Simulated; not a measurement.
# N on the O site in TiO₂: how the atoms around it move

N on the O site in TiO₂, a crystal with space group I4₁/amd: charge state −1, in a supercell of 96 atoms. The atoms were relaxed with r²SCAN.

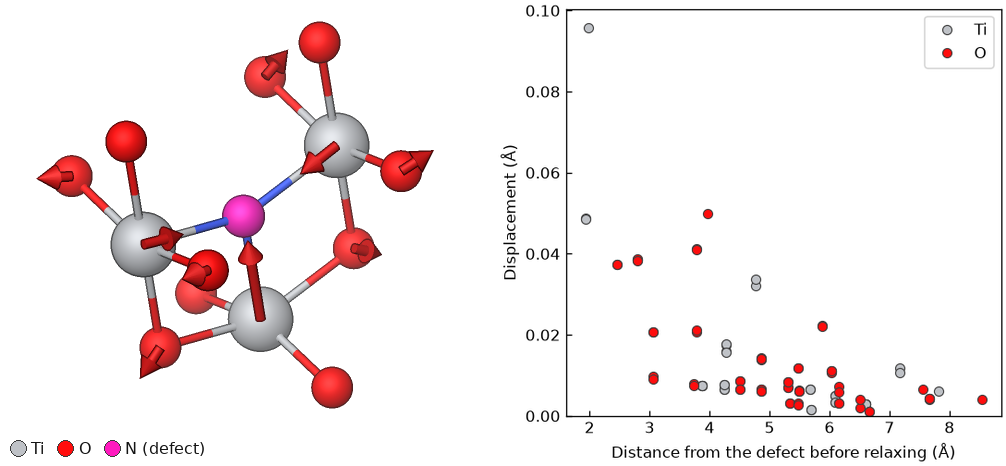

Left: the surroundings of the defect before relaxing, with arrows 16 times as long as the displacements. Right: how far each other atom moves.

The nearest neighbours of the N atom are three Ti. Their distance from it shrinks from 1.95 to 1.89 Å on average. The largest displacement of another atom is 0.10 Å; beyond 4.8 Å, half the shortest distance between a defect and its periodic image, no atom moves by more than 0.03 Å.

Cost of the run (relaxation of atoms, r2SCAN, Ti32NO63, 96 atoms, charge -1, k-mesh 1×1×1, cutoff 500 eV): 3.8 min of wall time on 8 threads of Arm Neoverse V1, shared host.
